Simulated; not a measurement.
# Charge state 0 of Al_C in C (Fd-3m)

One charge state (0) of a substitutional impurity in C (Fd-3m), run in a cell of 128 host atoms with 1 C taken out and 1 Al put in.

Method: plane-wave PAW DFT, PBEsol; relaxation and single points of a defect supercell.

## (1) The starting structure

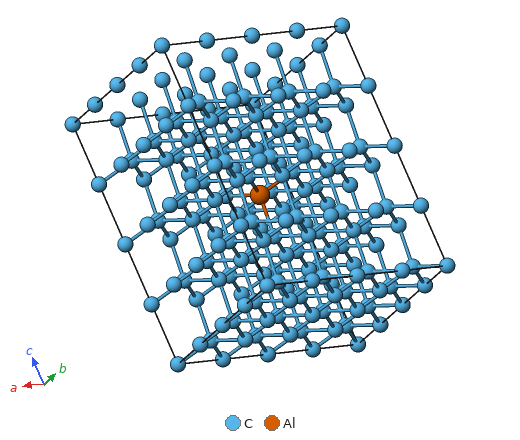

The starting structure, seen slightly off an axis (carbon blue, aluminium orange). Bonds to atoms that aren't drawn are left out. Some periodic images of atoms are drawn too.

The cell holds 128 atoms: 127 C and 1 Al. Cell: a = 10.052 Å, b = 10.052 Å, c = 10.052 Å, α = 60.0°, β = 60.0°, γ = 60.0°. It derives from C (space group Fd-3m). Nearest the centre at fractional (0.500, 0.500, 0.500): Al85 at 0.00 Å, C86 at 1.54 Å, C54 at 1.54 Å, C78 at 1.54 Å, C84 at 1.54 Å, C53 at 2.51 Å, C55 at 2.51 Å, C83 at 2.51 Å.

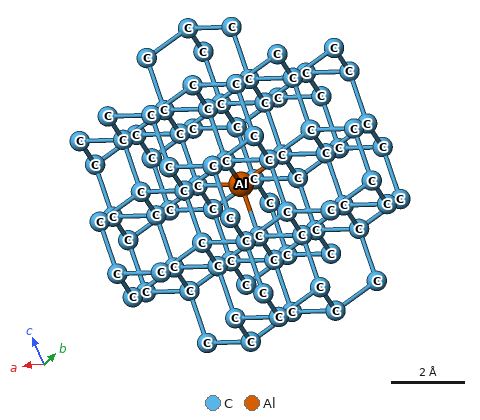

The atoms within 5 Å of the centre.

Known beforehand: the electronic dielectric constant, 5.87, and the static one, 5.87, from a response run on this crystal (DFPT, PBEsol) at that run's own cell.

The cell's shortest repeat is 10.1 Å.

The total moment is held at 1 μB.

## (2) Geometry, PBEsol

Random displacements of about 0.05 Å break the site symmetry at the start, so that the relaxation can reach a distorted minimum if there is one. Forces are taken at one point at (¼, ¼, ¼). The electron count is odd, so at least one spin is unpaired; this run locks the moment at 1 μB.

Contents of q0_M1.relax/input.yaml:

```yaml
crystal:
  lattice:
    - [0.0, 7.10752372, 7.10752372]
    - [7.10752372, 0.0, 7.10752372]
    - [7.10752372, 7.10752372, 0.0]
  atoms:
    - { symbol: C, position: [0.0, 0.0, 0.0] }
    - { symbol: C, position: [0.0625, 0.0625, 0.0625] }
[... 19 atom lines left out ...]
    - { symbol: C, position: [0.0625, 0.5625, 0.5625] }
[... 1 atom line left out ...]
    - { symbol: C, position: [0.0625, 0.5625, 0.8125] }
[... 21 atom lines left out ...]
    - { symbol: C, position: [0.3125, 0.3125, 0.5625] }
    - { symbol: C, position: [0.25, 0.25, 0.75] }
    - { symbol: C, position: [0.3125, 0.3125, 0.8125] }
[... 3 atom lines left out ...]
    - { symbol: C, position: [0.3125, 0.5625, 0.3125] }
    - { symbol: C, position: [0.25, 0.5, 0.5] }
    - { symbol: C, position: [0.3125, 0.5625, 0.5625] }
    - { symbol: C, position: [0.25, 0.5, 0.75] }
    - { symbol: C, position: [0.3125, 0.5625, 0.8125] }
[... 2 atom lines left out ...]
    - { symbol: C, position: [0.25, 0.75, 0.25] }
    - { symbol: C, position: [0.3125, 0.8125, 0.3125] }
    - { symbol: C, position: [0.25, 0.75, 0.5] }
    - { symbol: C, position: [0.3125, 0.8125, 0.5625] }
    - { symbol: C, position: [0.25, 0.75, 0.75] }
[... 6 atom lines left out ...]
    - { symbol: C, position: [0.5625, 0.0625, 0.5625] }
[... 1 atom line left out ...]
    - { symbol: C, position: [0.5625, 0.0625, 0.8125] }
[... 3 atom lines left out ...]
    - { symbol: C, position: [0.5625, 0.3125, 0.3125] }
    - { symbol: C, position: [0.5, 0.25, 0.5] }
    - { symbol: C, position: [0.5625, 0.3125, 0.5625] }
    - { symbol: C, position: [0.5, 0.25, 0.75] }
    - { symbol: C, position: [0.5625, 0.3125, 0.8125] }
[... 1 atom line left out ...]
    - { symbol: C, position: [0.5625, 0.5625, 0.0625] }
    - { symbol: C, position: [0.5, 0.5, 0.25] }
    - { symbol: C, position: [0.5625, 0.5625, 0.3125] }
    - { symbol: Al, position: [0.5, 0.5, 0.5] }
    - { symbol: C, position: [0.5625, 0.5625, 0.5625] }
    - { symbol: C, position: [0.5, 0.5, 0.75] }
    - { symbol: C, position: [0.5625, 0.5625, 0.8125] }
[... 1 atom line left out ...]
    - { symbol: C, position: [0.5625, 0.8125, 0.0625] }
    - { symbol: C, position: [0.5, 0.75, 0.25] }
    - { symbol: C, position: [0.5625, 0.8125, 0.3125] }
    - { symbol: C, position: [0.5, 0.75, 0.5] }
    - { symbol: C, position: [0.5625, 0.8125, 0.5625] }
[... 7 atom lines left out ...]
    - { symbol: C, position: [0.8125, 0.0625, 0.5625] }
[... 4 atom lines left out ...]
    - { symbol: C, position: [0.75, 0.25, 0.25] }
    - { symbol: C, position: [0.8125, 0.3125, 0.3125] }
    - { symbol: C, position: [0.75, 0.25, 0.5] }
    - { symbol: C, position: [0.8125, 0.3125, 0.5625] }
    - { symbol: C, position: [0.75, 0.25, 0.75] }
[... 2 atom lines left out ...]
    - { symbol: C, position: [0.8125, 0.5625, 0.0625] }
    - { symbol: C, position: [0.75, 0.5, 0.25] }
    - { symbol: C, position: [0.8125, 0.5625, 0.3125] }
    - { symbol: C, position: [0.75, 0.5, 0.5] }
[... 5 atom lines left out ...]
    - { symbol: C, position: [0.75, 0.75, 0.25] }
[... 4 atom lines left out ...]
    - { symbol: C, position: [0.8125, 0.8125, 0.8125] }
  host:
    repeats: [4, 4, 4]
    atoms:
      - { symbol: C, position: [0.0, 0.0, 0.0] }
      - { symbol: C, position: [0.25, 0.25, 0.25] }
basis:
  ecutwfc: 420
  xc_grid: 2
hamiltonian:
  xc: pbesol
  pseudopotentials: { kind: paw, paw: { folder: soft_1 }, xc_functional: pbe }
kpoints:
  mp_grid: { grid: [1, 1, 1], shift: [0.25, 0.25, 0.25] }
magnetization:
  spin_polarized: true
  initial_magnetization: 1
  spin_locking: { lock_magnetization: hard }
scf:
  occupations: { method: fixed }
  max_iter: 80
output:
  forces: true
  charged_corrections:
    epsilon: 5.87
    static_epsilon: 5.87
    defect_position: [0.5, 0.5, 0.5]
relax:
  f_tol: 0.02
  max_steps: 80
  random_displacement: { amplitude: 0.05, seed: 6932 }
checkpoint:
  write: "../q0_M1.relax.run"
  compress: false
  write_wavefunctions: true
  write_every: 100000
```

On the command line:

```
dft run input.yaml --threads 4 --pin off --max-ram 7536MiB --backend cpu --events-out ev --progress --plain --runs-dir out
```

Numbers of over 12 decimals in the logs are rounded to 6 here.

The log of the run:

```text
[... repeated set-up lines and file paths are left out, and long positions are rounded to six places ...]
Engine: dft, aarch64-unknown-linux-gnu
Pseudopotentials: kind: paw
Pseudopotential: C, paw, valence charge 4, recommended cutoff 420 eV (normal), soft_1/C.paw
Pseudopotential: Al, paw, valence charge 3, recommended cutoff 420 eV (normal), soft_1/Al.paw
Functional definition: PBEsol
  exchange = pbesol_x
  correlation = pbesol_c
Crystal: 128 atoms, lattice volume = 718.100 Å³
Basis set: ecut = 420 eV, 14163 PW (Γ), exchange–correlation on 144×144×144 points (8 copies of the dense FFT grid, shifted against one another)
Bands: 384, of which v1, the nominal top of the filled ones, is band 256 counted from 1 (255 counted from 0)
Symmetry: 1 space group operations
k-points: 1
Non-local potential: C, projectors of the file, l = 0: 2, l = 1: 2, l = 2: 1
Non-local potential: Al, projectors of the file, l = 0: 2, l = 1: 2, l = 2: 1
PAW form: soft (Blöchl's): semilocal exchange-correlation on the pseudo side does not see the compensation charge
PAW frozen core: C, regenerated for the run's functional, and the local potential with it (the file was generated under x = pbe(κ = 0.804, μ = 0.219515), c = pbe(β = 0.066725))
PAW frozen core: Al, regenerated for the run's functional, and the local potential with it (the file was generated under x = pbe(κ = 0.804, μ = 0.219515), c = pbe(β = 0.066725))
PAW one-centre angular grid: C, 110 points (default); XC on 64 Gauss nodes
PAW one-centre angular grid: Al, 110 points (default); XC on 64 Gauss nodes
Initial density: superposition of atomic densities (chi_scale 0.1, normalization cell, long waves kept (reshape's long-wave potential 0.15 eV rms))
Starting moments: Σ|m| = 1 μB on 128 of 128 sites
Initial wavefunctions: pseudopotential atomic-orbital guess
Functional: x = pbesol(κ = 0.804, μ = 0.123457), c = pbesol(β = 0.046)
SCF iter   1: F=—  HF=-31870.565087 eV  |F-HF|=—  |Δ(HF+E_count)|=         —  Δρ=7.37e-2 (↑7.37e-2 ↓7.31e-2)  dr2=1.27e2  dr2_m=7.83e-3  M=1.000 μB ∫|m|=1.001 μB  β_m=0.30  ethr=3.10e-3  ⟨swp⟩=5.0  Hψ=2610  notcnv=0  defer=240
preconditioner: auto → Resta (q_TF=auto, 2.578 Å⁻¹)  ε∞=4.3  [insulator: Δε(μ)=0.115 eV  Ē_g=17.174 eV  n_scr=180 (ndim 8)  ℏωp=31.3 eV  f_vac=0.000  ε∞_Penn≈4.3]
spin=Collinear: Resta preconditioning applied to the charge; magnetization (m = ρ↑ − ρ↓) channel mixes plain (no charge-response kernel on spin).
SCF iter   2: F=—  HF=-31847.135945 eV  |F-HF|=—  |Δ(HF+E_count)|=    2.34e1  Δρ=5.25e-2 (↑5.25e-2 ↓5.19e-2)  dr2=6.17e1  dr2_m=5.64e-3  M=1.000 μB ∫|m|=1.007 μB  β_m=0.65  ethr=3.10e-3  ⟨swp⟩=4.0  Hψ=1315  notcnv=0  defer=245
SCF iter   3: F=—  HF=-31824.313095 eV  |F-HF|=—  |Δ(HF+E_count)|=    2.28e1  Δρ=7.83e-3 (↑5.64e-3 ↓7.83e-3)  dr2=1.03e0  dr2_m=4.75e-2  M=1.000 μB ∫|m|=1.063 μB  β_m=0.73  ethr=3.10e-3  ⟨swp⟩=3.0  Hψ=1464  notcnv=0  defer=245
SCF iter   4: F=—  HF=-31824.282067 eV  |F-HF|=—  |Δ(HF+E_count)|=   3.10e-2  Δρ=2.82e-3 (↑2.05e-3 ↓2.82e-3)  dr2=1.72e-1  dr2_m=3.67e-3  M=1.000 μB ∫|m|=1.054 μB  β_m=0.69  ethr=2.01e-4  ⟨swp⟩=3.5  Hψ=1423  notcnv=0  defer=252
SCF iter   5: F=—  HF=-31824.274299 eV  |F-HF|=—  |Δ(HF+E_count)|=   7.77e-3  Δρ=1.05e-3 (↑8.69e-4 ↓1.05e-3)  dr2=1.26e-2  dr2_m=6.42e-4  M=1.000 μB ∫|m|=1.056 μB  β_m=0.79  ethr=3.36e-5  ⟨swp⟩=3.0  Hψ=897  notcnv=0  defer=253
SCF iter   6: F=—  HF=-31824.282684 eV  |F-HF|=—  |Δ(HF+E_count)|=   8.39e-3  Δρ=3.15e-4 (↑2.20e-4 ↓3.15e-4)  dr2=1.63e-3  dr2_m=6.19e-5  M=1.000 μB ∫|m|=1.059 μB  β_m=0.74  ethr=2.47e-6  ⟨swp⟩=2.5  Hψ=990  notcnv=0  defer=253
SCF iter   7: F=—  HF=-31824.282354 eV  |F-HF|=—  |Δ(HF+E_count)|=   3.30e-4  Δρ=7.17e-5 (↑5.28e-5 ↓7.17e-5)  dr2=7.40e-5  dr2_m=3.84e-6  M=1.000 μB ∫|m|=1.059 μB  β_m=0.73  ethr=3.19e-7  ⟨swp⟩=3.0  Hψ=1349  notcnv=0  defer=252
SCF iter   8: F=—  HF=-31824.282389 eV  |F-HF|=—  |Δ(HF+E_count)|=   3.54e-5  Δρ=1.56e-5 (↑1.54e-5 ↓1.56e-5)  dr2=2.59e-6  dr2_m=1.27e-7  M=1.000 μB ∫|m|=1.059 μB  β_m=0.80  ethr=1.96e-9  ⟨swp⟩=4.0  Hψ=1868  notcnv=0
SCF iter   9: F=-31824.282393 eV  HF=-31824.282393 eV  |F-HF|=7.17e-9  |Δ(HF+E_count)|=   3.44e-6  Δρ=4.11e-6 (↑3.51e-6 ↓4.11e-6)  dr2=2.27e-7  dr2_m=1.66e-8  M=1.000 μB ∫|m|=1.059 μB  ethr=5.08e-10  ⟨swp⟩=3.0  Hψ=1376  notcnv=0
SCF 1 converged in 9 iterations: F = -31824.282393 eV  dr2 = 2.27e-7
  greatest PAW one-centre occupation: 0.770 electrons in one spin orbital (limit 2), on the Al atom at site 84 (counted from 0), in its partial waves of l = 0
relax step   1: F+E_penalty+E_count = -31824.28239288 eV  Δ(F+E_penalty+E_count) = +0.000e0 eV  max|allowed force component| = 1.373e1 eV/Å  Δτ_max = 0.0000 Å  (9 SCF iters, dr2 threshold 1.00e-5 eV, accepted)
[... the SCF cycles and remarks between the steps are left out from here to the last step ...]
relax step   2: F+E_penalty+E_count = -31836.20685042 eV  Δ(F+E_penalty+E_count) = -1.192e1 eV  max|allowed force component| = 5.694e0 eV/Å  Δτ_max = 0.1453 Å  (6 SCF iters, dr2 threshold 1.00e-4 eV, accepted)
relax step   3: F+E_penalty+E_count = -31839.17897834 eV  Δ(F+E_penalty+E_count) = -2.972e0 eV  max|allowed force component| = 1.189e0 eV/Å  Δτ_max = 0.1454 Å  (44 SCF iters, dr2 threshold 1.00e-4 eV, accepted)
relax step   4: F+E_penalty+E_count = -31839.17388404 eV  Δ(F+E_penalty+E_count) = +5.094e-3 eV  max|allowed force component| = 1.314e0 eV/Å  Δτ_max = 0.0708 Å  (8 SCF iters, dr2 threshold 8.84e-5 eV, rejected (line search))
relax step   5: F+E_penalty+E_count = -31839.24415467 eV  Δ(F+E_penalty+E_count) = -6.518e-2 eV  max|allowed force component| = 5.464e-1 eV/Å  Δτ_max = 0.0348 Å  (16 SCF iters, accepted)
relax step   6: F+E_penalty+E_count = -31838.83206392 eV  Δ(F+E_penalty+E_count) = +4.121e-1 eV  max|allowed force component| = 2.128e0 eV/Å  Δτ_max = 0.1000 Å  (6 SCF iters, dr2 threshold 1.87e-5 eV, rejected (line search))
relax step   7: F+E_penalty+E_count = -31839.25688064 eV  Δ(F+E_penalty+E_count) = -1.273e-2 eV  max|allowed force component| = 7.538e-2 eV/Å  Δτ_max = 0.0280 Å  (12 SCF iters, accepted)
relax step   8: F+E_penalty+E_count = -31839.25760150 eV  Δ(F+E_penalty+E_count) = -7.209e-4 eV  max|allowed force component| = 4.291e-2 eV/Å  Δτ_max = 0.0044 Å  (8 SCF iters, accepted)
relax step   9: F+E_penalty+E_count = -31839.25043346 eV  Δ(F+E_penalty+E_count) = +7.168e-3 eV  max|allowed force component| = 2.236e-1 eV/Å  Δτ_max = 0.0126 Å  (9 SCF iters, rejected (line search))
relax step  10: F+E_penalty+E_count = -31839.25820133 eV  Δ(F+E_penalty+E_count) = -5.998e-4 eV  max|allowed force component| = 3.266e-2 eV/Å  Δτ_max = 0.0030 Å  (12 SCF iters, accepted)
relax step  11: F+E_penalty+E_count = -31839.25851753 eV  Δ(F+E_penalty+E_count) = -3.162e-4 eV  max|allowed force component| = 5.099e-2 eV/Å  Δτ_max = 0.0056 Å  (10 SCF iters, accepted)
relax step  12: F+E_penalty+E_count = -31839.25880578 eV  Δ(F+E_penalty+E_count) = -2.882e-4 eV  max|allowed force component| = 1.827e-2 eV/Å  Δτ_max = 0.0024 Å  (8 SCF iters, dr2 threshold 1.51e-6 eV, accepted)
iter 1 solved again at ethr=1.00e-12 eV; its pass at ethr=3.10e-3 eV (dr2=2.44e-9 eV) is discarded
SCF iter   1: F=—  HF=-31839.258806 eV  |F-HF|=—  |Δ(HF+E_count)|=         —  Δρ=3.22e-7 (↑1.14e-7 ↓3.22e-7)  dr2=2.21e-9  dr2_m=1.43e-10  M=1.000 μB ∫|m|=1.075 μB  β_m=0.30  ethr=1.00e-12  ⟨swp⟩=2.0  Hψ=2112  notcnv=0  defer=241
SCF iter   2: F=-31839.258806 eV  HF=-31839.258806 eV  |F-HF|=3.13e-10  |Δ(HF+E_count)|=  1.56e-10  Δρ=2.81e-7 (↑8.31e-8 ↓2.81e-7)  dr2=5.95e-10  dr2_m=1.17e-10  M=1.000 μB ∫|m|=1.075 μB  ethr=1.00e-12  ⟨swp⟩=2.0  Hψ=781  notcnv=0
SCF 13 converged in 2 iterations: F = -31839.258806 eV  dr2 = 5.95e-10
relax step  13: F+E_penalty+E_count = -31839.25880578 eV  Δ(F+E_penalty+E_count) = -1.386e-9 eV  max|allowed force component| = 1.827e-2 eV/Å  Δτ_max = 0.0000 Å  (2 SCF iters, accepted)
NSCF: frozen V_eff on 1 k-points
the band table was solved once a step of the walk had ended and its energy, with any forces and stress, was formed, with the checks that follow a solve (3656 applications of the Hamiltonian). They found nothing against the state; [...]
SCF converged after 2 iterations
Magnetization: 1.0000 μB (256.0000 up, 255.0000 down)
Absolute magnetization: 1.0789 μB (∫|ρ↑−ρ↓|, with the PAW one-centre terms)
Spin contamination: 0.0008 ħ² per cell (⟨S²⟩ above its minimum at these occupations)
Per-site moments (μB) at R_I (Å): [(0.000273992, 0.634235), (0.00159589, 0.634057), (0.000298944, 0.633834), [... 125 left out ...]
Free energy (F): -31839.258806 eV
Harris-Foulkes:  -31839.258806 eV  (|F-HF|=3.13e-10)
Internal energy: -31839.258806 eV  (E = F + TS)
E sigma→0 (E₀):  -31839.258806 eV
Fermi energy:    14.018482 (↑ 13.927037, ↓ 14.018482) eV
--- Per-component energies (eV) ---
  E_band       = 2327.413705
  E_kinetic    = 11512.507358
  E_local      = -7076.220148  (includes V_loc(G=0)·N_el)
  E_nonlocal   = 2935.721985
  E_hartree    = 1735.842357
  E_xc         = -6077.690160
  E_vxc        = -7513.165832  (∫ρ·V_xc dr)
  E_paw        = -12665.784036  (= ΣΔE_a)
  E_vpaw       = -1003.117007  (= ΣTr[D̂ρ^β])
  E_aug_tail   = 0.002601  (compensation charges beyond the density's cutoff)
  E_ewald      = -22206.337664
  E_core_change = 2.698901  (= ΣΔE_core)
  E_smearing   = -0.000000  (= −TS)
  E_closure    = -0.000000  (closes the sum)
  Σ components = -31839.258806   (vs F -31839.258806, Δ=0.00e0)
--- Forces (eV/Å), atoms counted from 1 ---
  atom   1  C      0.00034769    -0.00286824     0.00304330
  atom   2  C      0.00271277    -0.00065404     0.00350900
  [... 50 atoms left out ...]
  atom  53  C     -0.00345764     0.00396115    -0.00107990
  atom  54  C      0.00288669    -0.00048419     0.01332275
  atom  55  C      0.00240716     0.00501362    -0.00534802
  [... 5 atoms left out ...]
  atom  61  C      0.00105858     0.00247207    -0.00226866
  [... 16 atoms left out ...]
  atom  78  C      0.00666170    -0.01723195     0.01245121
  atom  79  C      0.00144924     0.00163126    -0.00369731
  [... 4 atoms left out ...]
  atom  84  C     -0.00107058    -0.00900064     0.01779677
  atom  85  Al     0.00452972     0.01800086    -0.01811513
  atom  86  C      0.00688274    -0.01826935     0.00520111
  atom  87  C     -0.00540928    -0.00516712    -0.01173052
  [... 41 atoms left out ...]
  max |Σ_I F_I| component: 2.24e-5 eV/Å
--- Band table (eV) ---
  k-point 0 ↑: bands = ["-8.0116", "-7.1487", "-6.6219", "-6.5980", [... 376 left out ...] "24.5003", "24.5188", "24.5519", "24.5560"]
  k-point 0 ↓: bands = ["-8.0014", "-7.1383", "-6.6051", "-6.5882", [... 376 left out ...] "24.5090", "24.5364", "24.5639", "24.5711"]
--- Relaxed structure (13 steps of the walk, 10 accepted, 0 SCFs on fresh bases) ---
  F+E_penalty+E_count = -31839.25880578 eV   max|allowed force component| = 1.827e-2 eV/Å
  atoms:
    - { symbol: C, position: [-0.000374, 0.000454, -9.492722593534771e-5] }
    - { symbol: C, position: [0.062191, 0.062887, 0.062477] }
    [... 50 atoms left out ...]
    - { symbol: C, position: [0.244114, 0.501564, 0.501153] }
    - { symbol: C, position: [0.283103, 0.570630, 0.573436] }
    - { symbol: C, position: [0.243294, 0.502004, 0.753423] }
    [... 5 atoms left out ...]
    - { symbol: C, position: [0.245583, 0.752986, 0.500896] }
    [... 16 atoms left out ...]
    - { symbol: C, position: [0.571981, 0.281546, 0.572537] }
    - { symbol: C, position: [0.499683, 0.247657, 0.752264] }
    [... 4 atoms left out ...]
    - { symbol: C, position: [0.572948, 0.570712, 0.283596] }
    - { symbol: Al, position: [0.499194, 0.502439, 0.499247] }
    - { symbol: C, position: [0.571807, 0.571850, 0.572162] }
    - { symbol: C, position: [0.500957, 0.502304, 0.752925] }
    [... 41 atoms left out ...]
```

Elapsed: 9.8 min, on 4 threads of Arm Neoverse V1, shared host; peak memory 3.3 GiB; 38 min of CPU time.

The steps of the relaxation:

```
step  energy less that of the first step (eV)  largest force component (eV/Å)
   1                                   0.0000                         13.7286
   2                                 -11.9245                          5.6943
   3                                 -14.8966                          1.1890
   4                                 -14.8915                          1.3140
   5                                 -14.9618                          0.5464
   6                                 -14.5497                          2.1276
   7                                 -14.9745                          0.0754
   8                                 -14.9752                          0.0429
   9                                 -14.9680                          0.2236
  10                                 -14.9758                          0.0327
  11                                 -14.9761                          0.0510
  12                                 -14.9764                          0.0183
  13                                 -14.9764                          0.0183
```

Relaxation steps 4, 6, 9 were tried and not accepted.

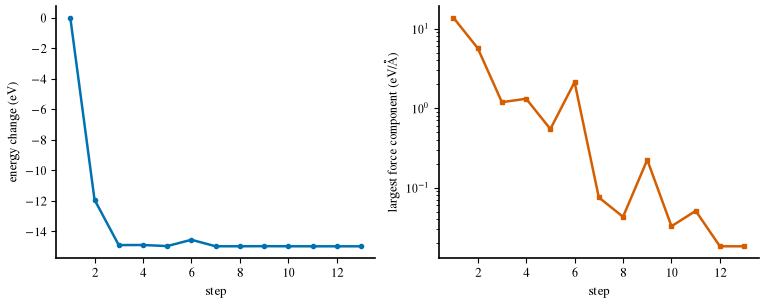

Energy and largest force along the relaxation.

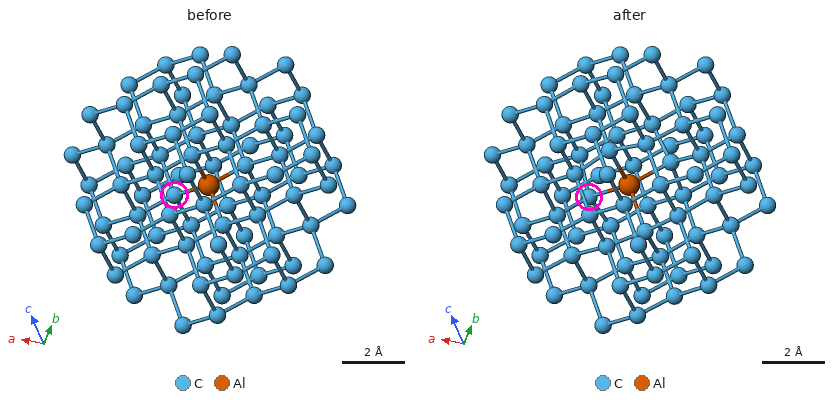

Before and after: the atoms that start within 5 Å of the centre. C78, which moves most, is ringed if it is among them.

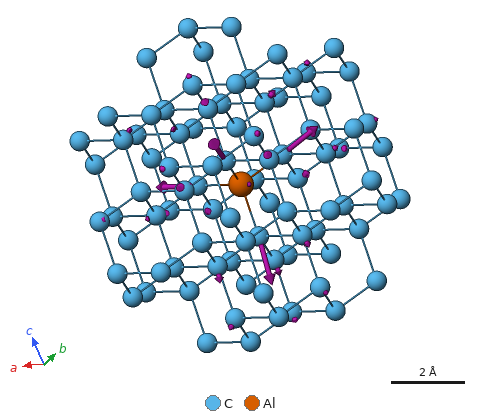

Displacements in the relaxation from the typed sites near the centre, exaggerated, the mean shift taken out; the longest in the cell stands for 0.26 Å.

The atoms that moved most (Å, from the sites as typed, ahead of the random displacement, the mean shift of all atoms taken out):

| atom | dx | dy | dz | length |
| --- | --- | --- | --- | --- |
| C78 | -0.152 | 0.142 | -0.154 | 0.258 |
| C54 | 0.133 | -0.128 | -0.152 | 0.239 |
| C84 | -0.150 | -0.128 | 0.132 | 0.237 |
| C86 | 0.132 | 0.138 | 0.132 | 0.232 |
| C115 | -0.035 | -0.022 | 0.036 | 0.055 |
| C55 | 0.036 | -0.021 | -0.034 | 0.054 |
| C87 | 0.034 | 0.030 | 0.022 | 0.051 |
| C117 | 0.022 | 0.030 | 0.034 | 0.050 |

The largest force component ends at 0.0183 eV/Å, within the tolerance of 0.02 eV/Å. The energy fell by 14.98 eV, counted from the randomly displaced start.

Neighbours of Al85 at the end:

| atom | distance (Å) |
| --- | --- |
| C86 | 1.764 |
| C84 | 1.770 |
| C54 | 1.774 |
| C78 | 1.813 |
| C61 | 2.534 |
| C91 | 2.535 |
| C93 | 2.544 |
| C109 | 2.549 |
| C79 | 2.552 |
| C117 | 2.557 |
| C87 | 2.558 |
| C83 | 2.559 |
| C53 | 2.559 |
| C115 | 2.562 |
| C77 | 2.563 |
| C55 | 2.564 |

(Continued in part 2 of 2.)

[Logs are printed without paths, hosts, clocks, repeated set-up lines and the standing remarks that a program may print on its own settings, such as how far it seeks lower states.]

[Hosts, paths, dates, database ids (printed as entryN), source tags and the programs' standing remarks are cut or masked in the printed files.]

[A defect's name tells the site on which it was built; relaxed atoms can leave that site.]

[For some hosts the program warned that the k-mesh of the response run may be too coarse for force constants and the static dielectric constant; such warnings are not shown here.]
